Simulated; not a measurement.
# Cost against accuracy in the optics of ZnGeP2

How far do the settings move the optical read-outs of ZnGeP2? The cell comes from an older database entry, whose edges can differ from later determinations, mostly by under a per cent.

Calculated with an electronic-structure code; DFT, PBE, plane-wave PAW, default files, scalar-relativistic, independent-particle optical response without local fields.

The database entry behind the starting cell differs from later determinations by our own check (c about 0.5 % long), so it need not match the best structure at ambient conditions.

## (1) The structure

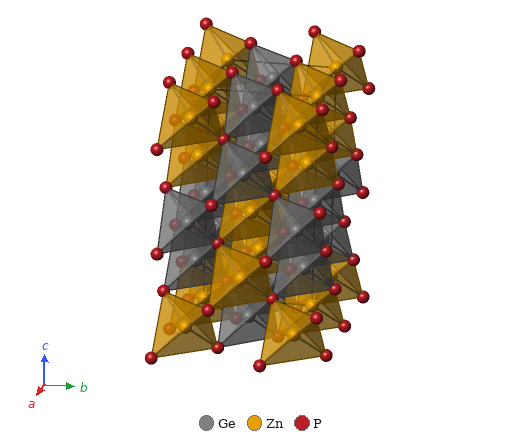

Start, viewed slightly off an axis; germanium grey, zinc orange, phosphorus red. 2×1×1 cells are drawn. This picture shows the conventional cell, with its axes. Some periodic images of atoms are drawn too.

## (2) Spectrum

With the density converged, the vertical transitions are summed over the zone.

Contents of input.yaml:

```yaml
crystal:
  lattice:
    - [-2.73, 2.73, 5.38]
    - [2.73, -2.73, 5.38]
    - [2.73, 2.73, -5.38]
  atoms:
    - { symbol: Ge, position: [0.25, 0.75, 0.5] }
    - { symbol: Ge, position: [0.5, 0.5, 0.0] }
    - { symbol: Zn, position: [0.75, 0.25, 0.5] }
    - { symbol: Zn, position: [0.0, 0.0, 0.0] }
    - { symbol: P, position: [0.139, 0.625, 0.014] }
    - { symbol: P, position: [0.875, 0.861, 0.486] }
    - { symbol: P, position: [0.611, 0.125, 0.986] }
    - { symbol: P, position: [0.375, 0.389, 0.514] }
kpoints:
  mp_grid: { grid: [6, 6, 6] }
scf:
  occupations: { method: fixed }
hamiltonian:
  xc: pbe
  pseudopotentials: { kind: paw }
output:
  optics:
    e_range: [0, 14]
    de: 0.05
    sigma: 0.1
    nscf_kmesh: { grid: [6, 6, 6] }
    bands: { spectra_wanted_up_to: 14 }
```

Started as:

```sh
$ dft run input.yaml --threads 4 --pin off --max-ram 8192MiB --backend cpu --events-out ev --progress --plain --runs-dir out
```

Numbers of over 12 decimals in the logs are rounded to 6 here.

What it wrote:

```text
[...]
Crystal: 8 atoms, lattice volume = 160.386 Å³
Basis set: ecut = 420 eV, 3081 PW (Γ)
Bands: 44, of which v1, the nominal top of the filled ones, is band 36 counted from 1 (35 counted from 0)
[...]
Space group: I-42d (ITA 122), of the structure as read, at distance tolerance 5.4e-5 Å
k-points: 30 of 216 (time reversal used)
[...]
preconditioner: auto → Resta (q_TF=auto, 2.387 Å⁻¹)  ε∞=3.9  [insulator: Δε(μ)=1.384 eV  Ē_g=14.514 eV  n_scr=36 (ndim 8)  ℏωp=24.9 eV  f_vac=0.006  ε∞_Penn≈3.9]
[...]
SCF 1 converged in 10 iterations: F = -18252.489875 eV  dr2 = 4.39e-12
[...]
SCF converged after 10 iterations
Free energy (F): -18252.489875 eV
[...]
Fermi energy:    7.242973 eV
[...]
(head of the table of spectra)
# eps_inf(xx yy zz) = 12.109688 12.109688 12.484759
# eps_inf_bands = all
# eps_inf_summed_bands(xx yy zz) = 12.044075 12.044075 12.418878
# eps_inf_completed(xx yy zz) = 12.109688 12.109688 12.484759
# k_sum = mesh_cells
# eps2_relative_error = 0.0008
# eps_inf_relative_error = 0.0037
# f_sum_n_eff(xx yy zz) = 32.753226 32.753226 32.736099 of n_electrons = 72.000000
# f_sum_n_eff_momentum_only(xx yy zz) = 33.665331 33.665331 33.624507
# n_bands = 85
# n_bands_set_by = photon_energy
# valid_up_to_ev = 19.720041
# evaluated_top_ev = 47.150000
# all_electron_strengths = true
# band_completion = completed
# lanczos_steps = 9
# wanted_up_to_ev = 14.000000
# change_inside_cells = 0.0001 (estimated)
```

Run time: 2.2 min. Hardware: 4 threads of Intel Xeon at 2.50GHz (Skylake/Cascade Lake), shared host; peak memory 1.9 GiB; 7.8 min of CPU time.

Read-outs, printed or worked out from the files:

| Quantity | Value |
| --- | --- |
| electronic dielectric constant ε∞, mean over x, y and z (by symmetry where fewer were run) | 12.23 |
| absorption onset, first axis (α over 10⁴ cm⁻¹, or the direct gap if that lies higher) | 1.618 eV |
| main peak of Im epsilon, first axis | 4.432 eV |
| photocurrent from vertical transitions in a film 500 nm thick on a perfect mirror (two passes), AM1.5G, no front reflection, all carriers collected | 25.37 mA/cm² |
| least direct gap on the mesh | 1.485 eV |
| bands summed | 85 |
| spectra valid up to | 19.72 eV |
| program's estimate of the k-sum error in Im epsilon | 0.08 % |
| electrons in the f-sum | 32.75 |

The Im ε has structure finer than the step of the table below, so its rows give means over 1 eV, whole bins alone (the curve runs from 0 to 14 eV). Peaks (eV: height): E ∥ x or y 2.5: 14.1, 4.5: 19.7; E ∥ z 2.4: 14.9, 3.9: 24.1.

Table of Im ε by photon energy; means over each step:

```
photon energy (eV)  E ∥ x or y   E ∥ z
                 1     0.00495  0.0152
                 2        4.94    5.90
                 3        12.3    12.6
                 4        17.3    19.7
                 5        15.8    12.1
                 6        9.31    10.1
                 7        5.36    5.61
                 8        3.09    2.96
                 9        2.29    2.14
                10        1.65    1.66
                11        1.08    1.18
                12       0.807   0.870
                13       0.577   0.594
```

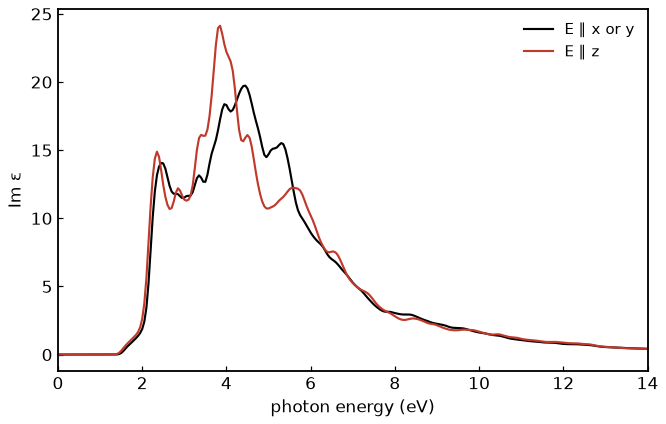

Im ε against photon energy.

## (3) Scissors of 0.4 eV

The gap is opened by hand; the transitions move up and the static response falls.

input.yaml, as its differences from that of step 2:

```diff
@@ -26,2 +26,3 @@
     sigma: 0.1
+    scissors: 0.4
     nscf_kmesh: { grid: [6, 6, 6] }
```

What it wrote:

```text
[...]
Crystal: 8 atoms, lattice volume = 160.386 Å³
Basis set: ecut = 420 eV, 3081 PW (Γ)
Bands: 44, of which v1, the nominal top of the filled ones, is band 36 counted from 1 (35 counted from 0)
[...]
k-points: 30 of 216 (time reversal used)
[...]
SCF 1 converged in 10 iterations: F = -18252.489875 eV  dr2 = 4.39e-12
[...]
SCF converged after 10 iterations
Free energy (F): -18252.489875 eV
[...]
Fermi energy:    7.242973 eV
[...]
(head of the table of spectra)
# eps_inf(xx yy zz) = 11.061559 11.061559 11.376146
# eps_inf_bands = all
# eps_inf_summed_bands(xx yy zz) = 10.996447 10.996447 11.310770
# eps_inf_completed(xx yy zz) = 11.061559 11.061559 11.376146
# k_sum = mesh_cells
# eps2_relative_error = 0.0008
# eps_inf_relative_error = 0.0037
# f_sum_n_eff(xx yy zz) = 32.753226 32.753226 32.736099 of n_electrons = 72.000000
# f_sum_n_eff_momentum_only(xx yy zz) = 33.665331 33.665331 33.624507
# n_bands = 85
# n_bands_set_by = photon_energy
# valid_up_to_ev = 20.120041
# evaluated_top_ev = 47.550000
# all_electron_strengths = true
# band_completion = completed
# lanczos_steps = 8
# wanted_up_to_ev = 14.000000
# change_inside_cells = 0.0001 (estimated)
```

Elapsed: 2.2 min, on 4 threads; peak memory 1.9 GiB; 8.1 min of CPU time.

Numbers from this step:

```
electronic dielectric constant ε∞, mean over x, y and z (by symmetry where fewer were run)                                                          : 11.17
absorption onset, first axis (α over 10⁴ cm⁻¹, or the direct gap if that lies higher)                                                               : 1.990 eV
main peak of Im epsilon, first axis                                                                                                                 : 4.832 eV
photocurrent from vertical transitions in a film 500 nm thick on a perfect mirror (two passes), AM1.5G, no front reflection, all carriers collected : 15.05 mA/cm²
least direct gap on the mesh                                                                                                                        : 1.885 eV
spectra valid up to                                                                                                                                 : 20.12 eV
```

The runs together, line E ∥ x or y. Im ε, E ∥ x or y against photon energy; read off at these points:

```
photon energy (eV)  base run  scissors of 0.4 eV
               1.0         0                   0
               2.0      1.87               0.425
               2.4      13.8                1.87
               3.0      11.5                13.0
               4.0      18.3                14.0
               4.4      19.7                18.3
               4.8      16.0                19.7
               5.0      14.7                18.4
               6.0      8.95                11.9
               7.0      5.28                6.76
               8.0      3.04                3.42
               9.0      2.26                2.66
              10.0      1.62                1.93
              11.0      1.06                1.29
              12.0     0.780               0.882
              13.0     0.551               0.707
              14.0     0.421               0.464
```

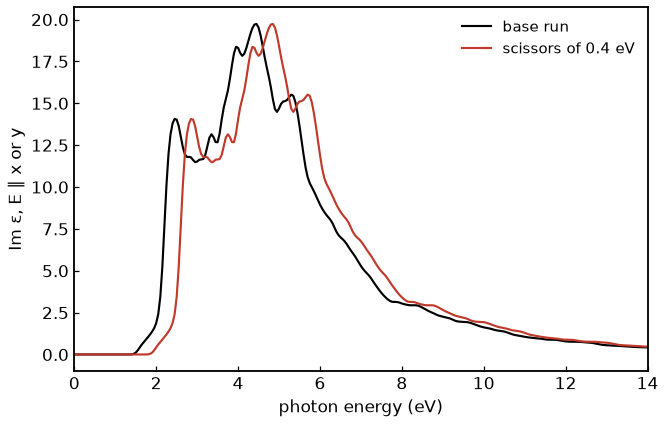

Im ε, E ∥ x or y against photon energy.

ε∞ goes from 12.2 to 11.2, the least direct gap goes from 1.49 to 1.89 eV, the onset goes from 1.62 to 1.99 eV and the main peak goes from 4.43 to 4.83 eV, at about the same cost.

## (4) Scissors of 0.8 eV

A scissors shift moves all empty bands up rigidly, as a cheap stand-in for the quasiparticle correction.

input.yaml, as its differences from that of step 3:

```diff
@@ -26,3 +26,3 @@
     sigma: 0.1
-    scissors: 0.4
+    scissors: 0.8
     nscf_kmesh: { grid: [6, 6, 6] }
```

What it wrote:

```text
[...]
Crystal: 8 atoms, lattice volume = 160.386 Å³
Basis set: ecut = 420 eV, 3081 PW (Γ)
Bands: 44, of which v1, the nominal top of the filled ones, is band 36 counted from 1 (35 counted from 0)
[...]
k-points: 30 of 216 (time reversal used)
[...]
SCF 1 converged in 10 iterations: F = -18252.489875 eV  dr2 = 4.39e-12
[...]
SCF converged after 10 iterations
Free energy (F): -18252.489875 eV
[...]
Fermi energy:    7.242973 eV
[...]
(head of the table of spectra)
# eps_inf(xx yy zz) = 10.212773 10.212773 10.482857
# eps_inf_bands = all
# eps_inf_summed_bands(xx yy zz) = 10.148149 10.148149 10.417973
# eps_inf_completed(xx yy zz) = 10.212773 10.212773 10.482857
# k_sum = mesh_cells
# eps2_relative_error = 0.0008
# eps_inf_relative_error = 0.0037
# f_sum_n_eff(xx yy zz) = 32.753226 32.753226 32.736099 of n_electrons = 72.000000
# f_sum_n_eff_momentum_only(xx yy zz) = 33.665331 33.665331 33.624507
# n_bands = 85
# n_bands_set_by = photon_energy
# valid_up_to_ev = 20.520041
# evaluated_top_ev = 47.950000
# all_electron_strengths = true
# band_completion = completed
# lanczos_steps = 8
# wanted_up_to_ev = 14.000000
# change_inside_cells = 0.0001 (estimated)
```

The job ended after 2.1 min (4 threads; peak memory 1.9 GiB).

Numbers from this step:

```
electronic dielectric constant ε∞, mean over x, y and z (by symmetry where fewer were run)                                                          : 10.30
absorption onset, first axis (α over 10⁴ cm⁻¹, or the direct gap if that lies higher)                                                               : 2.370 eV
main peak of Im epsilon, first axis                                                                                                                 : 5.232 eV
photocurrent from vertical transitions in a film 500 nm thick on a perfect mirror (two passes), AM1.5G, no front reflection, all carriers collected : 8.013 mA/cm²
least direct gap on the mesh                                                                                                                        : 2.285 eV
spectra valid up to                                                                                                                                 : 20.52 eV
```

The runs together, line E ∥ x or y. Im ε, E ∥ x or y against photon energy; read off at these points:

```
photon energy (eV)  base run  scissors of 0.8 eV
               1.0         0                   0
               2.0      1.87                   0
               2.4      13.8               0.425
               3.0      11.5                7.63
               4.0      18.3                11.9
               4.4      19.7                14.0
               5.0      14.7                18.3
               5.2      15.2                19.7
               6.0      8.95                15.2
               7.0      5.28                8.20
               8.0      3.04                4.70
               9.0      2.26                2.94
              10.0      1.62                2.13
              11.0      1.06                1.51
              12.0     0.780               0.987
              13.0     0.551               0.763
              14.0     0.421               0.520
```

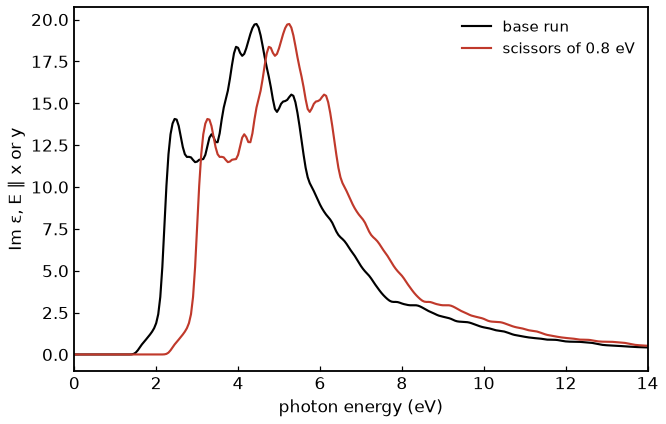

Im ε, E ∥ x or y, plotted against photon energy.

ε∞ goes from 12.2 to 10.3, the least direct gap goes from 1.49 to 2.29 eV, the onset goes from 1.62 to 2.37 eV and the main peak goes from 4.43 to 5.23 eV, at about the same cost.

## (5) Scissors of 1.2 eV

input.yaml, as its differences from that of step 4:

```diff
@@ -26,3 +26,3 @@
     sigma: 0.1
-    scissors: 0.8
+    scissors: 1.2
     nscf_kmesh: { grid: [6, 6, 6] }
```

What it wrote:

```text
[...]
Crystal: 8 atoms, lattice volume = 160.386 Å³
Basis set: ecut = 420 eV, 3081 PW (Γ)
Bands: 44, of which v1, the nominal top of the filled ones, is band 36 counted from 1 (35 counted from 0)
[...]
k-points: 30 of 216 (time reversal used)
[...]
SCF 1 converged in 10 iterations: F = -18252.489875 eV  dr2 = 4.39e-12
[...]
SCF converged after 10 iterations
Free energy (F): -18252.489875 eV
[...]
Fermi energy:    7.242973 eV
[...]
(head of the table of spectra)
# eps_inf(xx yy zz) = 9.507961 9.507961 9.743961
# eps_inf_bands = all
# eps_inf_summed_bands(xx yy zz) = 9.443828 9.443828 9.679575
# eps_inf_completed(xx yy zz) = 9.507961 9.507961 9.743961
# k_sum = mesh_cells
# eps2_relative_error = 0.0008
# eps_inf_relative_error = 0.0038
# f_sum_n_eff(xx yy zz) = 32.753226 32.753226 32.736099 of n_electrons = 72.000000
# f_sum_n_eff_momentum_only(xx yy zz) = 33.665331 33.665331 33.624507
# n_bands = 85
# n_bands_set_by = photon_energy
# valid_up_to_ev = 20.920041
# evaluated_top_ev = 48.350000
# all_electron_strengths = true
# band_completion = completed
# lanczos_steps = 7
# wanted_up_to_ev = 14.000000
# change_inside_cells = 0.0000 (estimated)
```

The job ended after 2.2 min (4 threads; peak memory 1.9 GiB).

This step gave:

| Quantity | Value |
| --- | --- |
| electronic dielectric constant ε∞, mean over x, y and z (by symmetry where fewer were run) | 9.587 |
| absorption onset, first axis (α over 10⁴ cm⁻¹, or the direct gap if that lies higher) | 2.757 eV |
| main peak of Im epsilon, first axis | 5.632 eV |
| photocurrent from vertical transitions in a film 500 nm thick on a perfect mirror (two passes), AM1.5G, no front reflection, all carriers collected | 3.543 mA/cm² |
| least direct gap on the mesh | 2.685 eV |
| spectra valid up to | 20.92 eV |

The runs together, line E ∥ x or y. The Im ε, E ∥ x or y by photon energy; read off at these points:

```
photon energy (eV)  base run  scissors of 1.2 eV
               1.0         0                   0
               2.0      1.87                   0
               2.4      13.8                   0
               3.0      11.5                1.04
               4.0      18.3                11.8
               4.4      19.7                11.9
               5.0      14.7                16.5
               5.6      11.9                19.7
               6.0      8.95                16.0
               7.0      5.28                9.99
               8.0      3.04                6.06
               9.0      2.26                3.14
              10.0      1.62                2.43
              11.0      1.06                1.77
              12.0     0.780                1.14
              13.0     0.551               0.862
              14.0     0.421               0.613
```

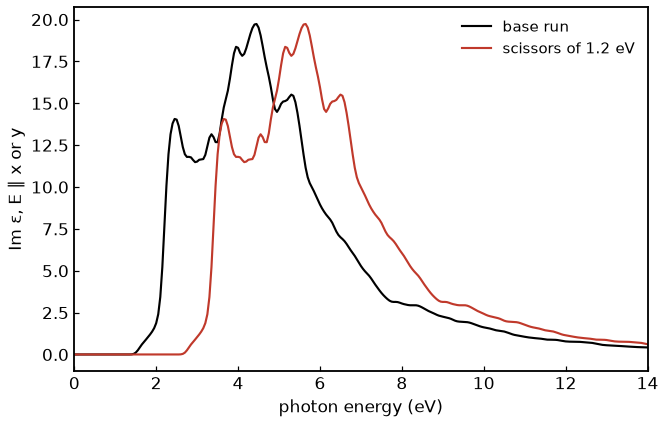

Im ε, E ∥ x or y against photon energy.

ε∞ goes from 12.2 to 9.59, the least direct gap goes from 1.49 to 2.69 eV, the onset goes from 1.62 to 2.76 eV and the main peak goes from 4.43 to 5.63 eV, at about the same cost.

## (6) Scissors of 1.6 eV

input.yaml, as its differences from that of step 5:

```diff
@@ -26,3 +26,3 @@
     sigma: 0.1
-    scissors: 1.2
+    scissors: 1.6
     nscf_kmesh: { grid: [6, 6, 6] }
```

What it wrote:

```text
[...]
Crystal: 8 atoms, lattice volume = 160.386 Å³
Basis set: ecut = 420 eV, 3081 PW (Γ)
Bands: 44, of which v1, the nominal top of the filled ones, is band 36 counted from 1 (35 counted from 0)
[...]
k-points: 30 of 216 (time reversal used)
[...]
SCF 1 converged in 10 iterations: F = -18252.489875 eV  dr2 = 4.39e-12
[...]
SCF converged after 10 iterations
Free energy (F): -18252.489875 eV
[...]
Fermi energy:    7.242973 eV
[...]
(head of the table of spectra)
# eps_inf(xx yy zz) = 8.911410 8.911410 9.120507
# eps_inf_bands = all
# eps_inf_summed_bands(xx yy zz) = 8.846268 8.846268 9.055207
# eps_inf_completed(xx yy zz) = 8.911410 8.911410 9.120507
# k_sum = mesh_cells
# eps2_relative_error = 0.0008
# eps_inf_relative_error = 0.0039
# f_sum_n_eff(xx yy zz) = 32.604768 32.604768 32.595469 of n_electrons = 72.000000
# f_sum_n_eff_momentum_only(xx yy zz) = 33.542296 33.542296 33.498552
# n_bands = 83
# n_bands_set_by = photon_energy
# valid_up_to_ev = 20.509392
# evaluated_top_ev = 47.850000
# all_electron_strengths = true
# band_completion = completed
# lanczos_steps = 7
# wanted_up_to_ev = 14.000000
# change_inside_cells = 0.0001 (estimated)
```

Elapsed: 2.1 min, on 4 threads; peak memory 1.9 GiB; 7.6 min of CPU time.

Read-outs, printed or worked out from the files:

| Item | Value |
| --- | --- |
| electronic dielectric constant ε∞, mean over x, y and z (by symmetry where fewer were run) | 8.981 |
| absorption onset, first axis (α over 10⁴ cm⁻¹, or the direct gap if that lies higher) | 3.146 eV |
| main peak of Im epsilon, first axis | 6.032 eV |
| photocurrent from vertical transitions in a film 500 nm thick on a perfect mirror (two passes), AM1.5G, no front reflection, all carriers collected | 1.236 mA/cm² |
| least direct gap on the mesh | 3.085 eV |
| bands summed | 83 |
| spectra valid up to | 20.51 eV |
| electrons in the f-sum | 32.60 |

The runs together, line E ∥ x or y. Table of Im ε, E ∥ x or y by photon energy; read off at these points:

```
photon energy (eV)  base run  scissors of 1.6 eV
               1.0         0                   0
               2.0      1.87                   0
               2.4      13.8                   0
               3.0      11.5             0.00760
               4.0      18.3                13.8
               4.4      19.7                11.8
               5.0      14.7                13.0
               6.0      8.95                19.7
               7.0      5.28                15.1
               8.0      3.04                7.34
               9.0      2.26                4.00
              10.0      1.62                2.91
              11.0      1.06                1.96
              12.0     0.780                1.41
              13.0     0.551               0.940
              14.0     0.421               0.743
```

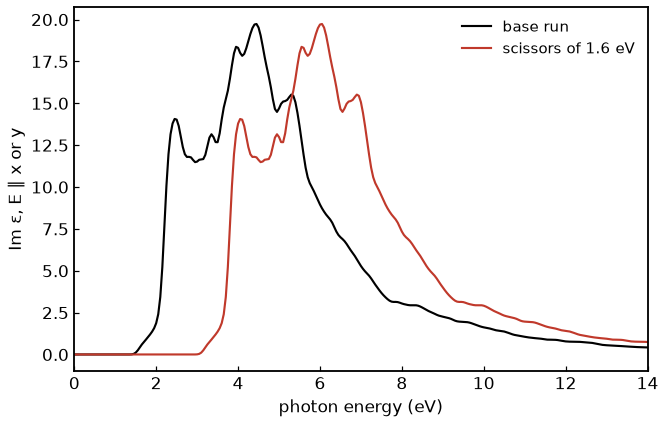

Im ε, E ∥ x or y against photon energy.

ε∞ goes from 12.2 to 8.98, the least direct gap goes from 1.49 to 3.09 eV, the onset goes from 1.62 to 3.15 eV and the main peak goes from 4.43 to 6.03 eV, at about the same cost.

(Continued in part 2 of 2.)

[Logs are printed without paths, hosts, clocks, repeated set-up lines and the standing remarks that a program may print on its own settings, such as how far it seeks lower states.]

[Hosts, paths, dates, database ids (printed as entryN), source tags and the programs' standing remarks are cut or masked in the printed files.]
